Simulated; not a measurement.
## Optical spectrum of ZnH2O2 (model structure), level by level

Aim: to see which settings the spectrum of ZnH2O2 (model structure) depends on, and what each costs. The structure is a model built here, which may or may not match a known phase.

Calculated with an electronic-structure code; DFT, PBE, plane-wave PAW, default files, scalar-relativistic, independent-particle optical response without local fields.

## Step 1: The structure

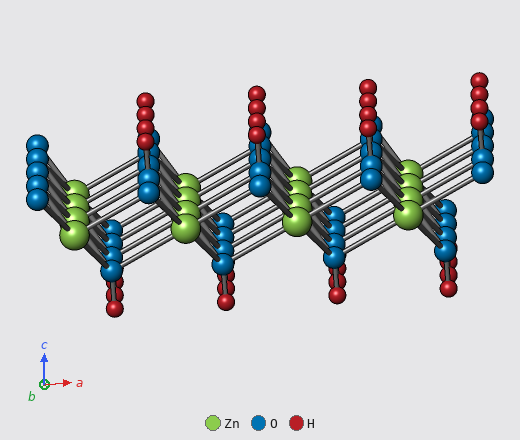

The starting structure, seen nearly edge on (zinc green, oxygen blue, hydrogen red). 4×4×1 cells are drawn. Some periodic images of atoms are drawn too.

The cell holds 5 atoms: 1 Zn, 2 O and 2 H. Cell: a = 2.987 Å, b = 2.987 Å, c = 31.348 Å, α = 90.0°, β = 90.0°, γ = 60.0°. All Mg replaced by Zn in a single layer of MgH2O2. Vacuum lies along c. The height across the vacuum is the one that the program set for its solve, not the one typed.

Coordinates:

```cif
data_structure
_symmetry_space_group_name_H-M 'P 1'
_symmetry_Int_Tables_number 1
_cell_length_a 2.9873
_cell_length_b 2.9873
_cell_length_c 31.3481
_cell_angle_alpha 90.000
_cell_angle_beta 90.000
_cell_angle_gamma 60.000
_cell_volume 242.27
loop_
_atom_site_label
_atom_site_type_symbol
_atom_site_fract_x
_atom_site_fract_y
_atom_site_fract_z
_atom_site_occupancy
Zn1 Zn 0.33330 0.33330 0.31863 1
O2 O 0.00000 0.00000 0.35027 1
O3 O 0.66660 0.66660 0.28699 1
H4 H 0.97170 0.97170 0.37883 1
H5 H 0.69490 0.69490 0.25844 1
```

## Step 2: Relaxation

Spectra hang on bond lengths, so the cell is first brought to its minimum.

This step: DFT, PBE, plane-wave PAW, default files, scalar-relativistic, relaxation.

The input, input.yaml:

```yaml
crystal:
  lattice:
    - [2.98731104, 0.0, 0.0]
    - [1.49365552, 2.58708725, 0.0]
    - [0.0, 0.0, 19.9770838]
  atoms:
    - { symbol: Zn, position: [0.3333, 0.3333, 0.5] }
    - { symbol: O, position: [0.0, 0.0, 0.54964773] }
    - { symbol: O, position: [0.6666, 0.6666, 0.45035227] }
    - { symbol: H, position: [0.9717, 0.9717, 0.59446009] }
    - { symbol: H, position: [0.6949, 0.6949, 0.40553991] }
  periodic: [true, true, false]
kpoints:
  mp_grid: { grid: [10, 10, 1] }
scf:
  occupations: { method: fermi_dirac, width: 0.05 }
hamiltonian:
  xc: pbe
  pseudopotentials: { kind: paw }
output:
  forces: true
  stress: true
relax:
  f_tol: 0.02
  max_steps: 50
  cell: {}
```

Command:

```console
> dft run input.yaml --threads 4 --pin off --max-ram 8192MiB --backend cpu --events-out ev --progress --plain --runs-dir out
```

Numbers of over 12 decimals in the logs are rounded to 6 here.

The program printed:

```text
[...]
cell:  # Å, volume = 284.3783 Å³
    - [3.236635, 0.000215272, 0]
    - [1.618504, 2.802900, 0]
    - [0, 0, 31.348149]
  atoms:
    - { symbol: Zn, position: [0.333300, 0.3333, 0.318633] }
    - { symbol: O, position: [2.4840031117319123e-5, 2.4840031117318963e-5, 0.351487] }
    - { symbol: O, position: [0.666575, 0.666575, 0.285779] }
    - { symbol: H, position: [0.999666, 0.999666, 0.382341] }
    - { symbol: H, position: [0.666934, 0.666934, 0.254924] }
[key lines of the parts left out:]
SCF converged after 7 iterations
Free energy (F): -4486.219430 eV
Fermi energy:    -2.750875 eV
P = ½ c Tr σ = -0.0209 N/m
```

Wall time 14 s (4 threads of Intel Xeon 6975P-C (Granite Rapids), shared host); peak memory 0.7 GiB.

With the open boundary the program solves in a cell lengthened to 31.3 Å along the normal; volumes below are of that cell.

Step by step:

```csv
step,energy less that of the first step (eV),largest force component (eV/Å),volume (Å³)
1,0.0000,3.5632,242.27
2,-0.5690,0.7023,256.03
3,-0.7120,0.1156,271.66
4,-0.7201,0.0350,277.54
5,-0.7220,0.0245,276.82
6,-0.7221,0.0024,276.80
7*,-0.7949,0.0104,276.80
8,-0.7983,0.0033,282.00
9,-0.7966,0.0397,284.43
10,-0.7967,0.0102,284.38
11*,-0.8043,0.0109,284.38
```

Relaxation steps marked * repeat the geometry before them on a plane-wave basis chosen anew for their cell, so energy and pressure can jump there.

Forces are held to the 4 operations that the run works with; a distortion that breaks them can't arise in this run.

```csv
cell as run,before,after,change
a (Å),2.987,3.237,+8.3 %
b (Å),2.987,3.237,+8.3 %
```

The atoms that moved most (Å, along periodic axes as changes of fractional coordinates times the final cell, across vacuum about the mean position):

```csv
atom,dx,dy,dz,length
H4,0.136,0.078,0.110,0.192
H5,-0.136,-0.078,-0.110,0.192
O2,0.000,0.000,0.038,0.038
O3,0.000,0.000,-0.038,0.038
```

The relaxation ends with a largest force component of 0.011 eV/Å.

## Step 3: Spectrum

With the density converged, the vertical transitions are summed over the zone.

This step: DFT, PBE, plane-wave PAW, default files, scalar-relativistic, independent-particle optical response without local fields.

The input, input.yaml:

```yaml
crystal:
  lattice:
    - [3.236634531, 0.0002152719, 0.0]
    - [1.6185036964, 2.8029000906, 0.0]
    - [0.0, 0.0, 18.99]
  atoms:
    - { symbol: Zn, position: [0.3333, 0.3333, 0.5] }
    - { symbol: O, position: [2.484e-05, 2.484e-05, 0.5542344244] }
    - { symbol: O, position: [0.66657516, 0.66657516, 0.4457655756] }
    - { symbol: H, position: [0.9996658342, 0.9996658342, 0.6051684385] }
    - { symbol: H, position: [0.6669341658, 0.6669341658, 0.3948315615] }
kpoints:
  mp_grid: { grid: [9, 9, 1] }
scf:
  occupations: { method: fixed }
hamiltonian:
  xc: pbe
  pseudopotentials: { kind: paw }
output:
  optics:
    e_range: [0, 12]
    de: 0.05
    sigma: 0.05
    nscf_kmesh: { grid: [14, 14, 1] }
    bands: { spectra_wanted_up_to: 12 }
```

The program printed:

```text
[...]
Crystal: 5 atoms, lattice volume = 172.270 Å³
Basis set: ecut = 420 eV, 3447 PW (Γ)
Bands: 18, of which v1, the nominal top of the filled ones, is band 13 counted from 1 (12 counted from 0)
[...]
k-points: 25 of 81
[...]
SCF 1 converged in 10 iterations: F = -4486.219508 eV  dr2 = 2.51e-13
[...]
SCF converged after 10 iterations
Free energy (F): -4486.219508 eV
[...]
Fermi energy:    -2.033283 eV
[...]
(head of the table of spectra)
# eps_inf(xx yy zz) = 1.622616 1.622603 1.560012
# eps_inf_bands = all
# eps_inf_summed_bands(xx yy zz) = 1.553178 1.553166 1.498616
# eps_inf_completed(xx yy zz) = 1.622616 1.622603 1.560012
# k_sum = mesh_cells
# eps2_relative_error = 0.0024
# eps_inf_relative_error = 0.0051
# f_sum_n_eff(xx yy zz) = 7.476903 7.476610 9.327048 of n_electrons = 26.000000
# f_sum_n_eff_momentum_only(xx yy zz) = 7.372422 7.372442 9.139388
# n_bands = 38
# n_bands_set_by = photon_energy
# valid_up_to_ev = 16.329946
# evaluated_top_ev = 40.050000
# all_electron_strengths = true
# band_completion = completed
# lanczos_steps = 10
# wanted_up_to_ev = 12.000000
# change_inside_cells = 0.0007 (estimated)
```

Elapsed: 12 s, on 4 threads; peak memory 1 GiB; 45 s of CPU time.

Numbers from this step:

| Quantity | Value |
| --- | --- |
| static polarisability along x | 0.9409 Å |
| onset (0.5 % absorbance, or the direct gap if higher) | 3.114 eV |
| strongest absorbance peak | 9.242 eV |
| peak absorbance | 6.505 % |
| least direct gap on the mesh | 2.365 eV |
| bands summed | 38 |
| spectra valid up to | 16.33 eV |
| program's estimate of the k-sum error in Im epsilon | 0.24 % |
| electrons in the f-sum | 7.477 |

The absorbance of the free sheet, E ∥ x or y has structure finer than the step of the table below, so its rows give means over 0.5 eV, whole bins alone (the curve runs from 0 to 12 eV). Peaks (eV: height): 3.40: 2.29, 9.25: 6.50, 10.85: 6.45.

Table of absorbance of the free sheet, E ∥ x or y by photon energy; means over each step:

```csv
photon energy (eV),"absorbance of the free sheet, E ∥ x or y (%)"
2.0,0
2.5,0.0817
3.0,0.399
3.5,1.92
4.0,1.56
4.5,1.19
5.0,1.32
5.5,1.49
6.0,1.71
6.5,2.50
7.0,2.96
7.5,3.10
8.0,3.53
8.5,5.04
9.0,5.92
9.5,5.92
10.0,5.61
10.5,5.15
11.0,5.88
11.5,5.32
```

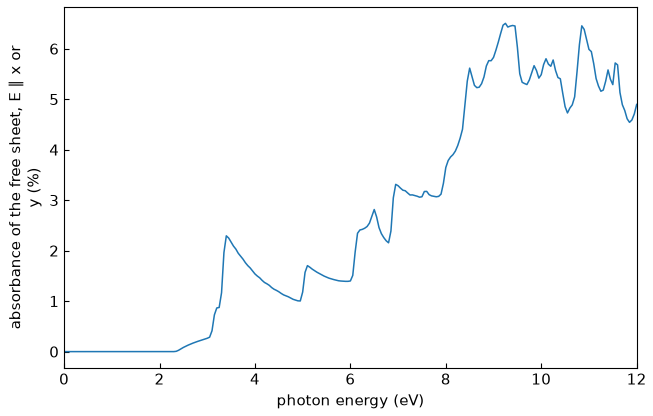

Absorbance of the free sheet, E ∥ x or y, plotted against photon energy.

## Step 4: Functional PBEsol

Another local or semilocal functional on the same cell shows how much of the result is the choice of functional.

This step: DFT, PBEsol, plane-wave PAW, default files, scalar-relativistic, independent-particle optical response without local fields.

Edit input.yaml of step 3 so:

```diff
@@ -16,3 +16,3 @@
 hamiltonian:
-  xc: pbe
+  xc: pbesol
   pseudopotentials: { kind: paw }
```

The program printed:

```text
[...]
Crystal: 5 atoms, lattice volume = 172.270 Å³
Basis set: ecut = 420 eV, 3447 PW (Γ)
Bands: 18, of which v1, the nominal top of the filled ones, is band 13 counted from 1 (12 counted from 0)
[...]
k-points: 25 of 81
[...]
SCF 1 converged in 10 iterations: F = -4434.438701 eV  dr2 = 1.55e-13
[...]
SCF converged after 10 iterations
Free energy (F): -4434.438701 eV
[...]
Fermi energy:    -2.042844 eV
[...]
(head of the table of spectra)
# eps_inf(xx yy zz) = 1.637929 1.637921 1.562174
# eps_inf_bands = all
# eps_inf_summed_bands(xx yy zz) = 1.569009 1.569002 1.501189
# eps_inf_completed(xx yy zz) = 1.637929 1.637921 1.562174
# k_sum = mesh_cells
# eps2_relative_error = 0.0011
# eps_inf_relative_error = 0.0051
# f_sum_n_eff(xx yy zz) = 7.578022 7.577847 9.400606 of n_electrons = 26.000000
# f_sum_n_eff_momentum_only(xx yy zz) = 7.481481 7.481673 9.206701
# n_bands = 38
# n_bands_set_by = photon_energy
# valid_up_to_ev = 16.301930
# evaluated_top_ev = 39.950000
# all_electron_strengths = true
# band_completion = completed
# lanczos_steps = 10
# wanted_up_to_ev = 12.000000
# change_inside_cells = 0.0007 (estimated)
```

It took 12 s on 4 threads; peak memory 1 GiB; 43 s of CPU time.

Read-outs, printed or worked out from the files:

```
static polarisability along x                         : 0.9640 Å
onset (0.5 % absorbance, or the direct gap if higher) : 3.174 eV
strongest absorbance peak                             : 10.84 eV
peak absorbance                                       : 6.560 %
least direct gap on the mesh                          : 2.392 eV
spectra valid up to                                   : 16.30 eV
program's estimate of the k-sum error in Im epsilon   : 0.11 %
electrons in the f-sum                                : 7.578
```

The absorbance of the free sheet has structure finer than the step of the table below, so its rows give means over 0.5 eV, whole bins alone (the curve runs from 0 to 12 eV). Peaks (eV: height): base run 3.40: 2.29, 9.25: 6.50, 10.85: 6.45; functional PBEsol 3.45: 2.42, 9.45: 6.48, 10.85: 6.56.

The runs together. The absorbance of the free sheet by photon energy; means over each step:

```csv
photon energy (eV),base run (%),functional PBEsol (%)
2.0,0,0
2.5,0.0817,0.0718
3.0,0.399,0.326
3.5,1.92,1.94
4.0,1.56,1.71
4.5,1.19,1.31
5.0,1.32,1.46
5.5,1.49,1.61
6.0,1.71,1.80
6.5,2.50,2.62
7.0,2.96,3.27
7.5,3.10,3.15
8.0,3.53,3.65
8.5,5.04,5.34
9.0,5.92,6.10
9.5,5.92,5.86
10.0,5.61,5.57
10.5,5.15,5.29
11.0,5.88,5.90
11.5,5.32,5.23
```

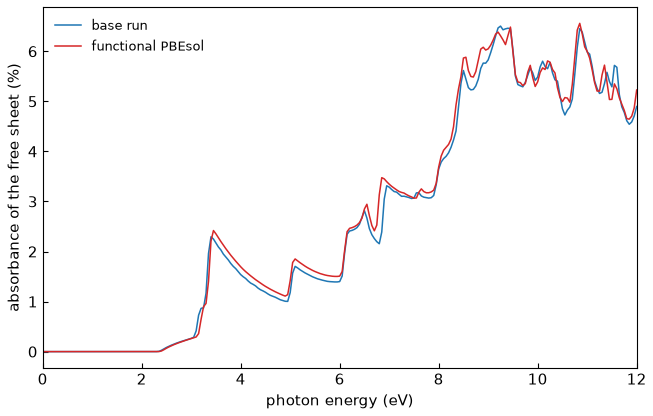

Absorbance of the free sheet against photon energy.

The static polarisability goes from 0.941 to 0.964 Å, the least direct gap goes from 2.36 to 2.39 eV, the onset goes from 3.11 to 3.17 eV and the strongest peak, at 9.24 eV before, now lies at 10.8 eV (another peak of like height takes the lead), at about the same cost.

## Step 5: Open boundary along the normal

A sheet's results per area should not hang on the cell's height; this step tests that.

This step: DFT, PBE, plane-wave PAW, default files, scalar-relativistic, independent-particle optical response without local fields.

Edit input.yaml of step 4 so:

```diff
@@ -11,2 +11,3 @@
     - { symbol: H, position: [0.6669341658, 0.6669341658, 0.3948315615] }
+  periodic: [true, true, false]
 kpoints:
@@ -16,3 +17,3 @@
 hamiltonian:
-  xc: pbesol
+  xc: pbe
   pseudopotentials: { kind: paw }
```

The program printed:

```text
[...]
Crystal: 5 atoms, lattice volume = 288.374 Å³
Basis set: ecut = 420 eV, 5711 PW (Γ)
Bands: 18, of which v1, the nominal top of the filled ones, is band 13 counted from 1 (12 counted from 0)
[...]
k-points: 25 of 81
[...]
SCF 1 converged in 10 iterations: F = -4486.219540 eV  dr2 = 6.28e-13
[...]
SCF converged after 10 iterations
Free energy (F): -4486.219540 eV
[...]
Fermi energy:    -4.009303 eV
[...]
(head of the table of spectra)
# eps_inf(xx yy zz) = 1.371812 1.371805 1.334598
# eps_inf_bands = all
# eps_inf_summed_bands(xx yy zz) = 1.330045 1.330038 1.297397
# eps_inf_completed(xx yy zz) = 1.371812 1.371805 1.334598
# k_sum = mesh_cells
# eps2_relative_error = 0.0022
# eps_inf_relative_error = 0.0063
# f_sum_n_eff(xx yy zz) = 7.450697 7.450540 9.294561 of n_electrons = 26.000000
# f_sum_n_eff_momentum_only(xx yy zz) = 7.349659 7.350822 9.112805
# n_bands = 49
# n_bands_set_by = photon_energy
# valid_up_to_ev = 16.254671
# evaluated_top_ev = 41.050000
# all_electron_strengths = true
# band_completion = completed
# lanczos_steps = 9
# wanted_up_to_ev = 12.000000
# change_inside_cells = 0.0006 (estimated)
```

The job ended after 20 s (4 threads; peak memory 1.4 GiB).

Numbers from this step:

```
static polarisability along x                         : 0.9406 Å
onset (0.5 % absorbance, or the direct gap if higher) : 3.109 eV
strongest absorbance peak                             : 11.07 eV
peak absorbance                                       : 6.853 %
least direct gap on the mesh                          : 2.367 eV
bands summed                                          : 49
spectra valid up to                                   : 16.25 eV
program's estimate of the k-sum error in Im epsilon   : 0.22 %
electrons in the f-sum                                : 7.451
```

The absorbance of the free sheet has structure finer than the step of the table below, so its rows give means over 1 eV, whole bins alone (the curve runs from 0 to 12 eV). Peaks (eV: height): base run 3.4: 2.29, 9.2: 6.50, 10.8: 6.45; open boundary along the normal 3.4: 2.28, 9.2: 6.43, 11.1: 6.81.

The runs together. Table of absorbance of the free sheet by photon energy; means over each step:

```csv
photon energy (eV),base run (%),open boundary along the normal (%)
1,0,0
2,0.00652,0.00635
3,0.694,0.689
4,1.59,1.61
5,1.32,1.25
6,1.85,1.95
7,2.86,2.68
8,3.73,3.96
9,5.90,5.76
10,5.50,5.55
11,5.51,5.60
```

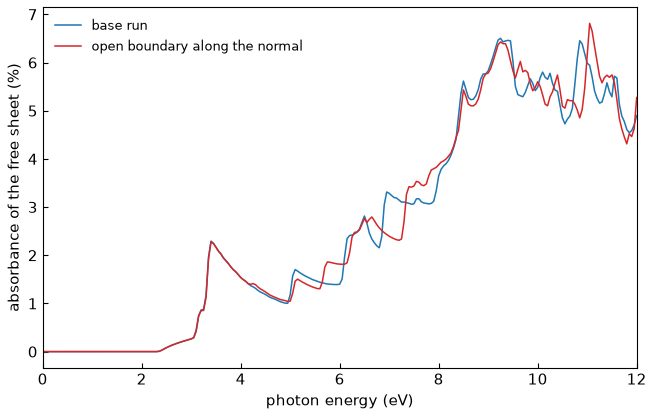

Absorbance of the free sheet against photon energy.

The static polarisability stays at 0.941 Å, the least direct gap hardly moves (2.365 to 2.367 eV) and the onset stays at 3.11 eV, at 1.7 times the base run's time.

## Step 6: Another setting tried

In this try the input is made faulty on purpose, to show what that does.

Edit input.yaml of step 5 so:

```diff
@@ -11,3 +11,2 @@
     - { symbol: H, position: [0.6669341658, 0.6669341658, 0.3948315615] }
-  periodic: [true, true, false]
 kpoints:
@@ -16,2 +15,4 @@
   occupations: { method: fixed }
+  n_extra_bands: 1
+  max_iter: 60
 hamiltonian:
@@ -25,2 +26,2 @@
     nscf_kmesh: { grid: [14, 14, 1] }
-    bands: { spectra_wanted_up_to: 12 }
+    bands: scf
```

The program printed:

```text
[...]
Crystal: 5 atoms, lattice volume = 172.270 Å³
Basis set: ecut = 420 eV, 3447 PW (Γ)
Bands: 14, of which v1, the nominal top of the filled ones, is band 13 counted from 1 (12 counted from 0)
Symmetry: 4 space group operations
[...]
k-points: 25 of 81
[...]
SCF iter   1: F=—  HF=-4486.219862 eV  |F-HF|=—  |Δ(HF+E_count)|=         —  Δρ=1.65e-3  dr2=5.79e-3  ethr=1.77e-3  ⟨swp⟩=4.3  Hψ=1673  notcnv=0
[...]
SCF iter  10: F=-4486.219508 eV  HF=-4486.219508 eV  |F-HF|=8.19e-12  |Δ(HF+E_count)|=  1.73e-11  Δρ=1.76e-8  dr2=2.56e-13  ethr=1.00e-12  ⟨swp⟩=3.7  Hψ=1117  notcnv=0
SCF 1 converged in 10 iterations: F = -4486.219508 eV  dr2 = 2.56e-13
[...]
NSCF: frozen V_eff on 57 k-points
[...]
SCF converged after 10 iterations
Free energy (F): -4486.219508 eV
[...]
Internal energy: -4486.219508 eV  (E = F + TS)
E sigma→0 (E₀):  -4486.219508 eV
Fermi energy:    -2.033283 eV
[...]
--- Band table (eV; the first three rows and the last of 25) ---
  k-point 0: bands = [... 9 lower, -2.9974, -2.9960, -2.0337, -2.0333, 0.3316]
  k-point 1: bands = [... 9 lower, -3.4191, -3.0882, -2.3324, -2.0512, 0.7352]
  k-point 2: bands = [... 9 lower, -4.1622, -3.3623, -3.0082, -2.0673, 1.6311]
  k-point 24: bands = [... 9 lower, -4.6726, -4.6292, -3.6602, -2.2697, 4.6852]
```

Elapsed: 5.2 s, on 4 threads; peak memory 0.72 GiB.

The run finished. A setting was moved off its sound value on purpose, so it serves as a test and not as the result.

The fault put into the input: too few empty bands for the window (output.optics.bands = "scf" and scf.n_extra_bands = 1).

The base run's input doesn't have this fault.

The static polarisability goes from 0.941 to 0.214 Å and the least direct gap stays at 2.36 eV, in 43 % of the base run's time.

The runs together. The absorbance of the free sheet by photon energy; read off at these points:

```csv
photon energy (eV),sound run (%),this run (%)
2.00,0,-1.6e-14
2.50,0.0828,-
3.00,0.264,-
3.40,2.29,-
3.50,2.17,-
4.00,1.54,-
4.50,1.19,-
5.00,1.18,-
5.50,1.48,-
6.00,1.40,-
6.50,2.81,-
7.00,3.29,-
7.50,3.07,-
8.00,3.65,-
8.50,5.62,-
9.00,5.83,-
9.25,6.50,-
9.50,6.03,-
10.00,5.49,-
10.50,4.85,-
10.85,6.45,-
11.00,5.99,-
11.50,5.29,-
12.00,4.90,-
```

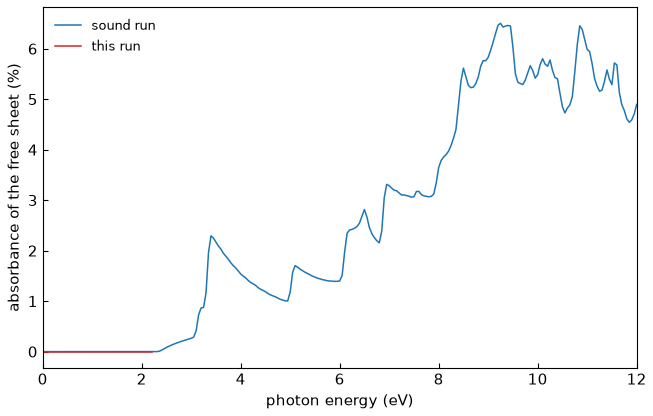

Absorbance of the free sheet, plotted against photon energy.

[end of part 1 of 2]

[Logs are printed without paths, hosts, clocks, repeated set-up lines and the standing remarks that a program may print on its own settings, such as how far it seeks lower states.]

[Hosts, paths, dates, database ids (printed as entryN), source tags and the programs' standing remarks are cut or masked in the printed files.]
